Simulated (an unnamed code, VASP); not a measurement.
**LaS: VASP beside the unnamed code**

Aim: how closely do two programs agree when they are given the same cell, functional and k mesh?

Method: plane waves, with VASP 6.6.1 beside it; zone-centre phonons at PBEsol and zone-centre phonons at PBE, in the unnamed code.

## Step 1: The structure

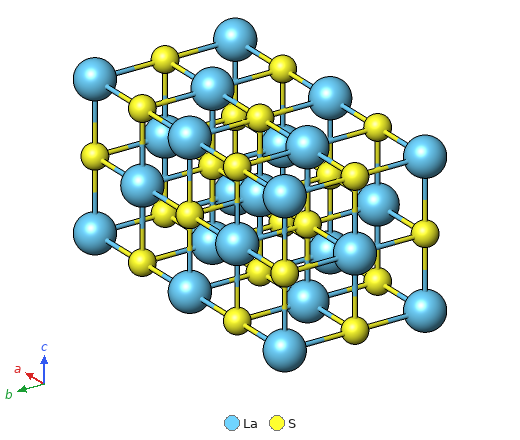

The cell as given, from a free direction (lanthanum blue, sulfur yellow). 2×1×1 cells are drawn. This picture shows the conventional cell, with its axes. Some periodic images of atoms are drawn too.

Structure file:

```cif
data_structure
_symmetry_space_group_name_H-M 'Fm-3m'
_symmetry_Int_Tables_number 225
_cell_length_a 5.8031
_cell_length_b 5.8031
_cell_length_c 5.8031
_cell_angle_alpha 90.000
_cell_angle_beta 90.000
_cell_angle_gamma 90.000
_cell_volume 195.43
loop_
_atom_site_label
_atom_site_type_symbol
_atom_site_symmetry_multiplicity
_atom_site_Wyckoff_symbol
_atom_site_fract_x
_atom_site_fract_y
_atom_site_fract_z
_atom_site_occupancy
La1 La 4 a 0.00000 0.00000 0.00000 1
S1 S 4 b 0.50000 0.00000 0.00000 1
```

## Step 2: unnamed code: zone-centre phonons, PBEsol

The unnamed code runs on its default PAW (the set named soft_2) files.

Second derivatives magnify differences that forces hide, and they need a tight electronic threshold.

The input, input.yaml:

```yaml
crystal:
  lattice:
    - [0.0, 2.9015519178, 2.9015519178]
    - [2.9015519178, 0.0, 2.9015519178]
    - [2.9015519178, 2.9015519178, 0.0]
  atoms:
    - { symbol: La, position: [0.0, 0.0, 0.0] }
    - { symbol: S, position: [0.5, 0.5, 0.5] }
hamiltonian:
  xc: pbesol
  pseudopotentials: { kind: paw }
kpoints:
  mp_grid: { grid: [10, 10, 10] }
scf:
  occupations: { method: methfessel_paxton, width: 0.15 }
phonons:
  method: dfpt
  qpoints: [[0, 0, 0]]
```

Launch:

```sh
> dft run input.yaml --threads 4 --pin off --max-ram 9216MiB --backend cpu --events-out ev --progress --plain --runs-dir out
```

Numbers of over 12 decimals in the logs are rounded to 6 here.

The log of the run:

```text
Engine: dft, x86_64-unknown-linux-gnu
Pseudopotentials: kind: paw
Pseudopotential: La, paw, valence charge 11, recommended cutoff 420 eV (normal), La.paw
Pseudopotential: S, paw, valence charge 6, recommended cutoff 420 eV (normal), S.paw
Functional definition: PBEsol
  exchange = pbesol_x
  correlation = pbesol_c
Crystal: 2 atoms, lattice volume = 48.856 Å³
Basis set: ecut = 420 eV, 941 PW (Γ), exchange–correlation on 60×60×60 points (8 copies of the dense FFT grid, shifted against one another)
Bands: 13, of which v1, the nominal top of the filled ones, is band 9 counted from 1 (8 counted from 0)
Symmetry: 48 space group operations
k-points: 102 of 1000 (irreducible under 8 space group operations, time reversal used)
Non-local potential: La, projectors of the file, l = 0: 3, l = 1: 2, l = 2: 2, l = 3: 3
Non-local potential: S, projectors of the file, l = 0: 2, l = 1: 2, l = 2: 2
PAW form: soft (Blöchl's): semilocal exchange-correlation on the pseudo side does not see the compensation charge
PAW frozen core: La, regenerated for the run's functional, and the local potential with it (the file was generated under x = pbe(κ = 0.804, μ = 0.219515), c = pbe(β = 0.066725))
PAW frozen core: S, regenerated for the run's functional, and the local potential with it (the file was generated under x = pbe(κ = 0.804, μ = 0.219515), c = pbe(β = 0.066725))
PAW one-centre angular grid: La, 590 points (default); XC on 64 Gauss nodes
PAW one-centre angular grid: S, 110 points (default); XC on 64 Gauss nodes
Initial density: superposition of atomic densities (neutral atoms: chi_scale 0, normalization atom), corrected by the library's trained network
Initial wavefunctions: pseudopotential atomic-orbital guess
Functional: x = pbesol(κ = 0.804, μ = 0.123457), c = pbesol(β = 0.046)
SCF iter   1: F=—  HF=-7050.654866 eV  |F-HF|=—  |Δ(HF+E_count)|=         —  Δρ=4.05e-3  dr2=1.33e-2  ethr=1.77e-3  ⟨swp⟩=4.4  Hψ=6642  notcnv=0
preconditioner: auto → Kerker (q_TF=auto, 2.288 Å⁻¹)  [metal: Δε(μ)=0.101 eV  Ē_g=11.699 eV  σ=0.150 eV  W_gap=0.47  n_scr=14 (ndim 8)  ℏωp=20.6 eV  f_vac=0.000  D(μ)=1.03/eV (n_scr^D=8)]
SCF iter   2: F=—  HF=-7050.651044 eV  |F-HF|=—  |Δ(HF+E_count)|=   3.82e-3  S|Δr|=    0.00e0  Δρ=1.93e-3  dr2=2.91e-3  ethr=7.83e-5  ⟨swp⟩=2.0  Hψ=2957  notcnv=0
SCF iter   3: F=—  HF=-7050.650348 eV  |F-HF|=—  |Δ(HF+E_count)|=   6.97e-4  S|Δr|=    0.00e0  Δρ=4.40e-4  dr2=1.06e-4  ethr=1.71e-5  ⟨swp⟩=2.0  Hψ=1721  notcnv=0
SCF iter   4: F=—  HF=-7050.650340 eV  |F-HF|=—  |Δ(HF+E_count)|=   7.18e-6  S|Δr|=    0.00e0  Δρ=1.19e-4  dr2=8.75e-6  ethr=6.25e-7  ⟨swp⟩=2.1  Hψ=1966  notcnv=0
SCF iter   5: F=—  HF=-7050.650341 eV  |F-HF|=—  |Δ(HF+E_count)|=   2.75e-7  S|Δr|=    0.00e0  Δρ=2.91e-5  dr2=4.87e-7  ethr=5.15e-8  ⟨swp⟩=2.0  Hψ=1814  notcnv=0
SCF iter   6: F=—  HF=-7050.650341 eV  |F-HF|=—  |Δ(HF+E_count)|=   6.06e-7  S|Δr|=    0.00e0  Δρ=7.62e-6  dr2=1.46e-8  ethr=2.86e-9  ⟨swp⟩=2.6  Hψ=2179  notcnv=0
SCF iter   7: F=—  HF=-7050.650341 eV  |F-HF|=—  |Δ(HF+E_count)|=   6.31e-9  S|Δr|=    0.00e0  Δρ=1.44e-6  dr2=6.06e-10  ethr=8.60e-11  ⟨swp⟩=1.5  Hψ=1413  notcnv=0
SCF iter   8: F=-7050.650341 eV  HF=-7050.650341 eV  |F-HF|=3.64e-12  |Δ(HF+E_count)|=  2.76e-10  S|Δr|=    0.00e0  Δρ=1.87e-7  dr2=5.61e-12  ethr=1.00e-12  ⟨swp⟩=5.3  Hψ=6425  notcnv=0
SCF 1 converged in 8 iterations: F = -7050.650341 eV  dr2 = 5.61e-12
  greatest PAW one-centre occupation: 0.971 electrons in one spin orbital (limit 2), on the La atom at site 0 (counted from 0), in its partial waves of l = 0
DFPT response loops at Γ: preconditioner auto → Kerker (q_TF=auto, 2.288 Å⁻¹) (partly filled bands, converged f_vac=0.000); β = 1.00, the filter's whole step (`scf.mixing.beta` (0.50) is not read by the response loops under this deck's `scf.mixing.preconditioner`; to damp them name `kerker` or `kerker_dos`, under which they read `scf.mixing.beta`, and type it under 1.00, their step now; both keys bind the ground state too); Broyden in place of MSR1
SCF converged after 8 iterations
Stability not checked: this state was not tested for a lower state beside it, because cold or Methfessel-Paxton smearing, or corrected tetrahedra, fill the levels in a way that the test cannot read (fill_not_monotonic; see scf.lower_state_search)
Free energy (F): -7050.650341 eV
Harris-Foulkes:  -7050.650341 eV  (|F-HF|=3.64e-12)
Internal energy: -7050.651925 eV  (E = F + TS)
E sigma→0 (E₀):  -7050.650737 eV
Entropy (-TS):   0.001583 eV (0.792 meV/atom)
Fermi energy:    11.934846 eV
--- Per-component energies (eV) ---
  E_band       = -16.474772
  E_kinetic    = 301.708939
  E_local      = -378.355470  (includes V_loc(G=0)·N_el)
  E_nonlocal   = 126.460170
  E_hartree    = 120.788912
  E_xc         = -236.154776
  E_vxc        = -236.887354  (∫ρ·V_xc dr)
  E_paw        = -5913.791291  (= ΣΔE_a)
  E_vpaw       = -70.978884  (= ΣTr[D̂ρ^β])
  E_aug_tail   = 0.000002  (compensation charges beyond the density's cutoff)
  E_ewald      = -1071.539870
  E_core_change = 0.231459  (= ΣΔE_core)
  E_smearing   = 0.001583  (= −TS)
  E_closure    = 0.000000  (closes the sum)
  Σ components = -7050.650341   (vs F -7050.650341, Δ=0.00e0)
--- Band table (eV; the first three rows and the last of 102) ---
  k-point 0: bands = [... 5 lower, 8.7010, 8.7010, 8.7010, 12.0954, 12.0954, 12.0954, 13.1048, 13.1048]
  k-point 1: bands = [... 5 lower, 8.3452, 8.4819, 8.4819, 12.0430, 12.2442, 12.2442, 13.3428, 13.3428]
  k-point 2: bands = [... 5 lower, 7.5884, 8.0141, 8.0141, 12.0723, 12.6355, 12.6355, 13.6723, 13.6723]
  k-point 101: bands = [... 5 lower, 7.3029, 8.2458, 8.2670, 11.7389, 12.9572, 13.7451, 13.7868, 13.8242]
--- Phonons (Γ-DFPT): 2 representative perturbations + reference, on 102 of 1000 k-points (Σ response iterations 6) ---
  k mesh reduced under 8 symmetry operations, with k and −k counted as one. Each operation leaves every solved perturbation unchanged. A smaller set is not used because it would not reduce the number of displacements times k-points to solve
  ASR residual: 1.478e-4 → 0.000e0 eV/Å²; symmetrization residual: 1.421e-7 eV/Å²
  ASR residual per site (eV/Å²): 1.48e-4 2.28e-5
  Γ frequencies (cm⁻¹): 0.00 0.00 0.00 268.60 268.60 268.60
  non-analytic LO–TO correction: not included (Born effective charges unavailable; polar crystals: no LO–TO splitting at Γ)
--- Phonons (arbitrary-q DFPT): 1 explicit q-point ---
  q = [0, 0, 0] (of the zone-centre solve; hermiticity 4.11e-8, symmetrization 2.31e-14): -0.00 -0.00 0.00 268.60 268.60 268.60
  sum rule: each row above includes the acoustic sum rule's correction from the zone centre's row sums; it moved no ω² by more than (0.54 cm⁻¹)²
```

The job ended after 4 s (4 threads of Intel Xeon Platinum 8375C at 2.90GHz (Ice Lake), shared host; peak memory 0.64 GiB; 14 s of CPU time).

(Continued in part 2 of 2.)

[Lines on the potential files, build, host, timing and source positions are cut from VASP's logs without a mark.]

[Logs are printed without paths, hosts, clocks, repeated set-up lines and the standing remarks that a program may print on its own settings, such as how far it seeks lower states.]

[Hosts, paths, dates, database ids (printed as entryN), source tags and the programs' standing remarks are cut or masked in the printed files.]
